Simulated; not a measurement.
# Run report: NbPd2, single-point calculation

The run: single-point calculation of NbPd2 (3 atoms in the cell). Method and program: DFT, r2SCAN, all-electron datasets made for the crystal, no spin polarisation.

The structure derives from a Materials Project entry.

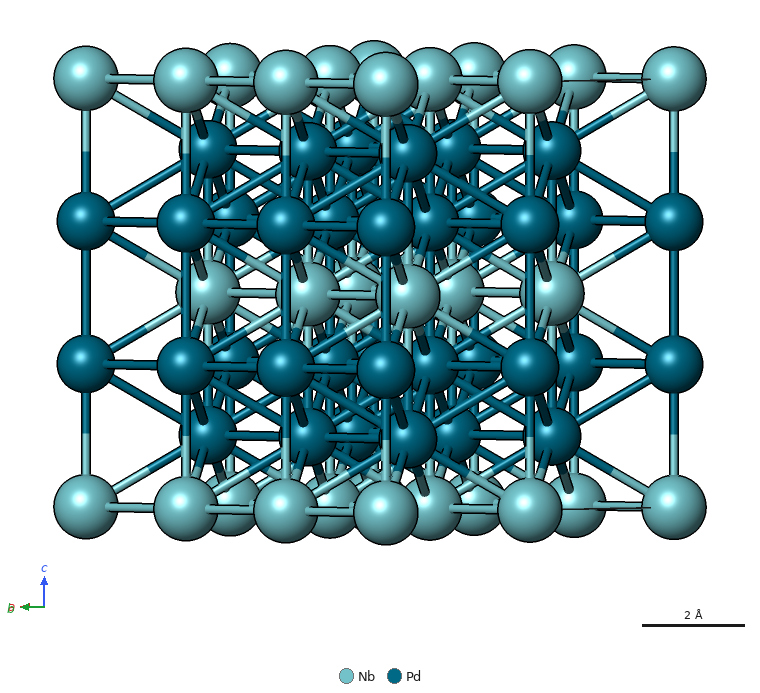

Fig. 1: The structure as given in the input (ball-and-stick view of the cell 2 times as large as that of the calculation, set on its symmetry axes, repeated 3 × 2 × 1, seen at an oblique angle). Near neighbours in the crystal (not all of them lie inside the picture): Nb has 2 Nb at 2.84 Å and 10 Pd at 2.81 Å; Pd has 5 Nb at 2.81 Å and 7 Pd at 2.81 to 2.84 Å.

### Input file
```yaml
crystal:
  lattice:
    - [-1.417614195, 1.972290155, 4.22046575]
    - [1.417614195, -1.972290155, 4.22046575]
    - [1.417614195, 1.972290155, -4.22046575]
  atoms:
    - { symbol: Nb, position: [0.0, 0.0, 0.0] }
    - { symbol: Pd, position: [0.66657627, 0.66657627, 0.0] }
    - { symbol: Pd, position: [0.33342373, 0.33342373, 0.0] }
kpoints:
  mp_grid: { grid: [13, 13, 13] }
scf:
  occupations: { method: tetrahedron }
hamiltonian:
  xc: r2scan
  pseudopotentials: { kind: all_electron, datasets: crystal }
output:
  forces: true
  stress: true
  eigenvalues: true
  efg: { contact_densities: true }
```

Machine: 1 thread of AMD EPYC (Zen 5), 16 GiB of memory available, shared host.

Command:
```bash
dft run input.yaml --threads 1 --pin off --max-ram 3072MiB --backend cpu --events-out ev --progress --plain --runs-dir out
```

### Output
```
Warning: output.forces, output.stress, relax.cell or npt_langevin: where a Kohn–Sham band that disperses or a degenerate level is filled in part under the method tetrahedron, the forces or the stress that this run publishes need not agree with its energy (scf.occupations.method in the input reference, under Limitations); prefer a smearing scheme for the forces or the stress
basis.fft_grid_basis auto: the FFT boxes are laid along the combinations [[1, 0, 1], [0, 1, 1], [0, 0, 1]] of the cell's own vectors, 3.945, 2.835 and 4.869 Å long. The dense box has 30×20×36 points. Along the cell's own vectors, as sized, it would have 36×36×36, 2.16 times as many. Of the 8 symmetry operations that the crystal satisfies within crystal.symmetry.tolerance (time reversal apart; of a slab, those that keep its plane) the dense box along the cell's own vectors carries 8, and the one as laid loses 6 of those. basis.fft_grid_basis: typed keeps the cell's own vectors: state it where this run's energies or levels are differenced outside the engine with another run's, or held beside a run that keeps those vectors.
hamiltonian.pseudopotentials.datasets: crystal makes datasets for this crystal and solves the spheres of its atoms anew in each pass: cutoff 260.0 eV, the density's 1820.0 eV; recipe 9bc2088b6dcb.33.16, for an error of 0.50 meV an atom under PBE, 1.5 meV for the cell; an energy difference from a run of another recipe may be off by several times the error for the cell, under r2SCAN by more, where some 0.1 meV an atom stays at smaller errors; Nb in spheres of 1.376 Å, 13 of its electrons in bands; Pd in spheres of 1.376 Å, 18 of its electrons in bands
Nb, Pd: output.efg is read without spin–orbit coupling, which moves field gradients at and beside such atoms by some per cent and up to a factor of two; PAW files take it under magnetization.noncollinear and magnetization.spin_orbit
Engine: dft, x86_64-unknown-linux-gnu
Pseudopotentials: kind: all_electron
Pseudopotential: Nb, paw, valence charge 13, recommended cutoff 260 eV (normal), crystal/all_electron/r2scan/scalar/gaussian/Nb, Koelling and Harmon's equation, gaussian nucleus
Pseudopotential: Pd, paw, valence charge 18, recommended cutoff 260 eV (normal), crystal/all_electron/r2scan/scalar/gaussian/Pd, Koelling and Harmon's equation, gaussian nucleus
Functional definition: r2SCAN
  parameter k0 = 0.174
  parameter k1 = 0.065
  parameter a1 = 4.9479
  exchange = r2scan_x(k0 = k0, k1 = k1, a1 = a1)
  correlation = r2scan_c
davidson cushion auto → on  (no smearing: the cushion is to keep the highest requested band from converging to the state above it; pin scf.eigensolver.cushion to override)
Crystal: 3 atoms, lattice volume = 47.201 Å³
Basis set: ecut = 260 eV, 453 PW (Γ), FFT grids on a1+a3, a2+a3, a3, exchange–correlation on 90×60×108 points (27 copies of the dense FFT grid, shifted against one another)
Bands: 30, of which v1, the nominal top of the filled ones, is band 25 counted from 1 (24 counted from 0)
Symmetry: 8 space group operations
Space group: Immm (ITA 71), of the structure as read, at distance tolerance 3.6e-5 Å
k-points: 343 of 2197
Non-local potential: Nb, projectors of the file, l = 0: 2, l = 1: 2, l = 2: 2
Non-local potential: Pd, projectors of the file, l = 0: 2, l = 1: 2, l = 2: 2
PAW form: soft (Blöchl's): semilocal exchange-correlation on the pseudo side does not see the compensation charge
PAW one-centre angular grid: Nb, 590 points (default); XC on its mesh's 1889 points in the sphere
PAW one-centre angular grid: Pd, 590 points (default); XC on its mesh's 1877 points in the sphere
Initial density: superposition of atomic densities (neutral atoms: chi_scale 0, normalization atom)
Initial wavefunctions: pseudopotential atomic-orbital guess
Functional: x = r2scan, c = r2scan; τ floored in thin density (d = 2e-4 eV/Å³)
iter 1 solved again at ethr=9.40e-3 eV; its pass at ethr=1.00e-1 eV (dr2=4.60e0 eV) is discarded
SCF iter   1: F=—  HF=-378616.426031 eV  |F-HF|=—  |Δ(HF+E_count)|=         —  Δρ=8.64e-2  dr2=4.62e0  dr2_τ=3.42e-2  ethr=9.40e-3  ⟨swp⟩=2.0  Hψ=52704  notcnv=0
preconditioner: auto → Kerker (q_TF=auto, 2.745 Å⁻¹)  [metal: no gap  n_scr=18 (ndim 8)  ℏωp=27.0 eV  f_vac=0.000]
SCF iter   2: F=—  HF=-378615.597438 eV  |F-HF|=—  |Δ(HF+E_count)|=   8.29e-1  Δρ=5.09e-2  dr2=1.65e0  dr2_τ=2.94e-3  ethr=9.40e-3  ⟨swp⟩=2.0  Hψ=22638  notcnv=0
SCF iter   3: F=—  HF=-378615.303037 eV  |F-HF|=—  |Δ(HF+E_count)|=   2.94e-1  Δρ=2.20e-2  dr2=2.34e-1  dr2_τ=3.21e-3  ethr=3.37e-3  ⟨swp⟩=3.0  Hψ=24957  notcnv=0
SCF iter   4: F=—  HF=-378615.370048 eV  |F-HF|=—  |Δ(HF+E_count)|=   6.70e-2  Δρ=9.02e-3  dr2=3.20e-2  dr2_τ=8.80e-4  ethr=4.77e-4  ⟨swp⟩=3.0  Hψ=30270  notcnv=0
SCF iter   5: F=—  HF=-378615.386003 eV  |F-HF|=—  |Δ(HF+E_count)|=   1.60e-2  Δρ=5.15e-3  dr2=6.24e-3  dr2_τ=1.97e-5  ethr=6.53e-5  ⟨swp⟩=2.8  Hψ=23032  notcnv=0
SCF iter   6: F=—  HF=-378615.403439 eV  |F-HF|=—  |Δ(HF+E_count)|=   1.74e-2  Δρ=2.03e-3  dr2=1.31e-3  dr2_τ=2.80e-5  ethr=1.27e-5  ⟨swp⟩=3.0  Hψ=29217  notcnv=0
SCF iter   7: F=—  HF=-378615.412967 eV  |F-HF|=—  |Δ(HF+E_count)|=   9.53e-3  Δρ=3.60e-3  dr2=9.95e-3  dr2_τ=1.42e-4  ethr=2.66e-6  ⟨swp⟩=3.0  Hψ=27405  notcnv=0
SCF iter   8: F=—  HF=-378615.411982 eV  |F-HF|=—  |Δ(HF+E_count)|=   9.85e-4  Δρ=8.84e-4  dr2=6.87e-4  dr2_τ=3.52e-5  ethr=2.66e-6  ⟨swp⟩=3.0  Hψ=28259  notcnv=0
SCF iter   9: F=—  HF=-378615.412104 eV  |F-HF|=—  |Δ(HF+E_count)|=   1.22e-4  Δρ=5.72e-4  dr2=2.84e-4  dr2_τ=1.20e-6  ethr=1.40e-6  ⟨swp⟩=2.0  Hψ=25676  notcnv=0
iter 10 solved again at ethr=3.68e-8 eV; its pass at ethr=5.80e-7 eV (dr2=1.81e-5 eV) is discarded
SCF iter  10: F=—  HF=-378615.412145 eV  |F-HF|=—  |Δ(HF+E_count)|=   4.05e-5  Δρ=1.45e-4  dr2=1.81e-5  dr2_τ=7.26e-9  ethr=3.68e-8  ⟨swp⟩=2.0  Hψ=48314  notcnv=0
SCF iter  11: F=—  HF=-378615.412149 eV  |F-HF|=—  |Δ(HF+E_count)|=   4.45e-6  Δρ=8.00e-5  dr2=4.99e-6  dr2_τ=2.29e-8  ethr=3.68e-8  ⟨swp⟩=2.8  Hψ=23071  notcnv=0
SCF iter  12: F=-378615.412158 eV  HF=-378615.412158 eV  |F-HF|=1.32e-8  |Δ(HF+E_count)|=   8.85e-6  Δρ=1.21e-5  dr2=8.91e-8  dr2_τ=4.99e-10  ethr=1.02e-8  ⟨swp⟩=2.1  Hψ=22685  notcnv=0
SCF 1 converged in 12 iterations: F = -378615.412173 eV  dr2 = 8.91e-8
  Residual-converged pass: ⟨swp⟩=3.0  Hψ=29190  notcnv=0  max |occ|·‖R‖ = 5.4e-6 eV (tolerance 6.5e-6 eV)  dr2=8.90e-8  dr2_τ=4.92e-10  dr2_onsite=8.36e-8  max |Δocc| = 1.1e-9
  greatest PAW one-centre occupation: 0.995 electrons in one spin orbital (limit 2), on the Nb atom at site 0 (counted from 0), in its partial waves of l = 0
```

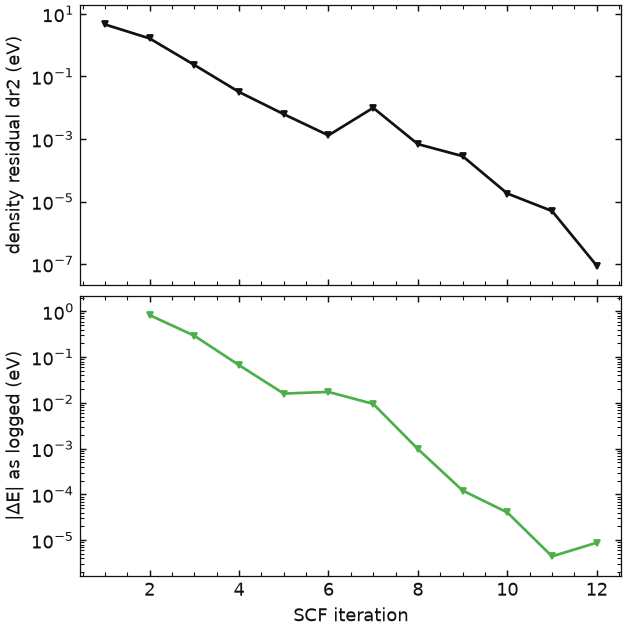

Fig. 2: Convergence of the self-consistent field: density residual dr2 and size of the energy change against the SCF iteration. The residual comes down, with one marked jump up, by a factor of about 8, at step 7.

```
SCF converged after 12 iterations
Stability not checked: this state was not tested for a lower state beside it, because cold or Methfessel-Paxton smearing, or corrected tetrahedra, fill the levels in a way that the test cannot read (fill_not_monotonic; see scf.lower_state_search)
Free energy (F): -378615.412173 eV
Harris-Foulkes:  -378615.412173 eV  (|F-HF|=1.32e-8)
Internal energy: -378615.412170 eV  (E = F + TS)
E sigma→0 (E₀):  -378615.412173 eV
Entropy (-TS):   -0.000004 eV (-0.001 meV/atom)
Past the cutoff: the bands carry plane waves up to 2.50 times it, of which those up to 1.5 times it add -0.000805 eV an atom, each by itself; the spheres take 0.001379 eV an atom off the energy for waves past 2.50 times it
Past the cutoffs: a stress includes 0.0100 GPa for waves and charges beyond them, in addition to the slope of what the spheres take
In the spheres:  the bands' charges fall short by 6.2e-6 e at most (sound up to 1e-3)
Fermi energy:    21.524301 eV
--- Per-component energies (eV) ---
  E_band       = -307.294615
  E_kinetic    = 543.478281
  E_local      = -3238.837814  (includes V_loc(G=0)·N_el)
  E_nonlocal   = 245.896488
  E_hartree    = 1787.549892
  E_xc         = -183.878174
  E_vxc        = -272.913258  (∫ρ·V_xc dr)
  E_paw        = -381875.701280  (= ΣΔE_a)
  E_vpaw       = -11994.911375  (= ΣTr[D̂ρ^β])
  E_vtau       = 20.770211  (kinetic-family band-sum trace: ∫τ·v_τ [+ j·A + Jᵃ·Aᵃ] dr)
  E_ewald      = -6708.054620
  E_smearing   = -0.000004  (= −TS)
  E_closure    = 10814.135058  (closes the sum)
  Σ components = -378615.412173   (vs F -378615.412173, Δ=0.00e0)
  The terms above E_closure are by the made datasets' own strengths, without shells solved beside the bands.
--- Forces (eV/Å), atoms counted from 1 ---
  atom   1  Nb     0.00000000     0.00000000     0.00000000
  atom   2  Pd     0.00000000     0.00000000    -0.03830124
  atom   3  Pd     0.00000000     0.00000000     0.03830124
  max |Σ_I F_I| component: 6.94e-18 eV/Å
--- Stress (GPa, compression-positive) ---
       -1.372848       0.000000       0.000000
        0.000000      -2.475950       0.000000
        0.000000       0.000000      -2.356398
  P = ⅓ Tr σ = -2.0684 GPa (-20.684 kbar)
--- PAW observables at the nuclei: V_zz in 10²¹ V/m², potentials from the cell's mean, atoms counted from 1 ---
  atom   1  Nb V_zz =    -3.452196   η = 0.7228   by run symmetry: allowed
            electrostatic potential = -6145.582149 V   contact ρ = 540133.662230 e/Å³
  atom   2  Pd V_zz =    +4.304330   η = 0.8677   by run symmetry: allowed
            electrostatic potential = -7255.778649 V   contact ρ = 864275.582656 e/Å³
  atom   3  Pd V_zz =    +4.304330   η = 0.8677   by run symmetry: allowed
            electrostatic potential = -7255.778649 V   contact ρ = 864275.582656 e/Å³
--- Band table (eV; the first three rows and the last of 343) ---
  k-point 0: bands = ["-65.5808", "-65.5434", "-35.5947", "-30.5717", "-30.5566", "-30.4191", "-30.4011", "-30.3326", "-30.2725", "-10.9716", "-10.9135", "-10.3255", "13.9629", "16.5751", "17.1310", "17.3365", "17.6706", "18.0224", "18.2283", "18.2726", "19.2847", "19.3903", "19.4850", "20.1092", "20.6882", "21.3052", "23.9871"]
  k-point 1: bands = ["-65.5792", "-65.5435", "-35.5879", "-30.5680", "-30.5567", "-30.4204", "-30.4029", "-30.3377", "-30.2835", "-10.9643", "-10.9093", "-10.3883", "14.1908", "16.6761", "17.2230", "17.3317", "17.5481", "18.0245", "18.0883", "18.3245", "19.2029", "19.2644", "19.6735", "19.7477", "21.2431", "21.3781", "23.7235"]
  k-point 2: bands = ["-65.5747", "-65.5438", "-35.5688", "-30.5578", "-30.5564", "-30.4256", "-30.4105", "-30.3490", "-30.3130", "-10.9447", "-10.8972", "-10.5593", "14.8113", "16.9299", "17.2132", "17.2814", "17.3995", "17.9944", "18.0651", "18.2614", "18.8771", "19.1838", "19.5996", "20.2717", "21.6056", "21.7392", "23.2073"]
  k-point 342: bands = ["-65.5721", "-65.5506", "-35.5918", "-30.5793", "-30.4877", "-30.4633", "-30.4096", "-30.3483", "-30.2742", "-10.9772", "-10.9035", "-10.3869", "15.7087", "16.1036", "16.2257", "16.5310", "17.2678", "17.8781", "18.3128", "18.8238", "18.9486", "19.6191", "19.7379", "20.4292", "20.6849", "23.6059", "23.6918"]
```

### Summary

- outcome: converged
- space group (tolerance 0.01 Å): Immm (71)
- electrons in bands (core shells apart): 49
- free energy: −378615.4122 eV
- Fermi energy: 21.524 eV
- pressure: −2.07 GPa
- largest force (length of the vector): 0.038 eV/Å
- wall time: 56 s
- peak memory: 1.9 GiB

### Notes

Settings chosen away from the usual ones: scf.occupations.width = null, scf.occupations.method = "tetrahedron". Warnings of the run: the field gradients leave out spin–orbit coupling; forces and stress from tetrahedron occupations may miss the slope of the energy.
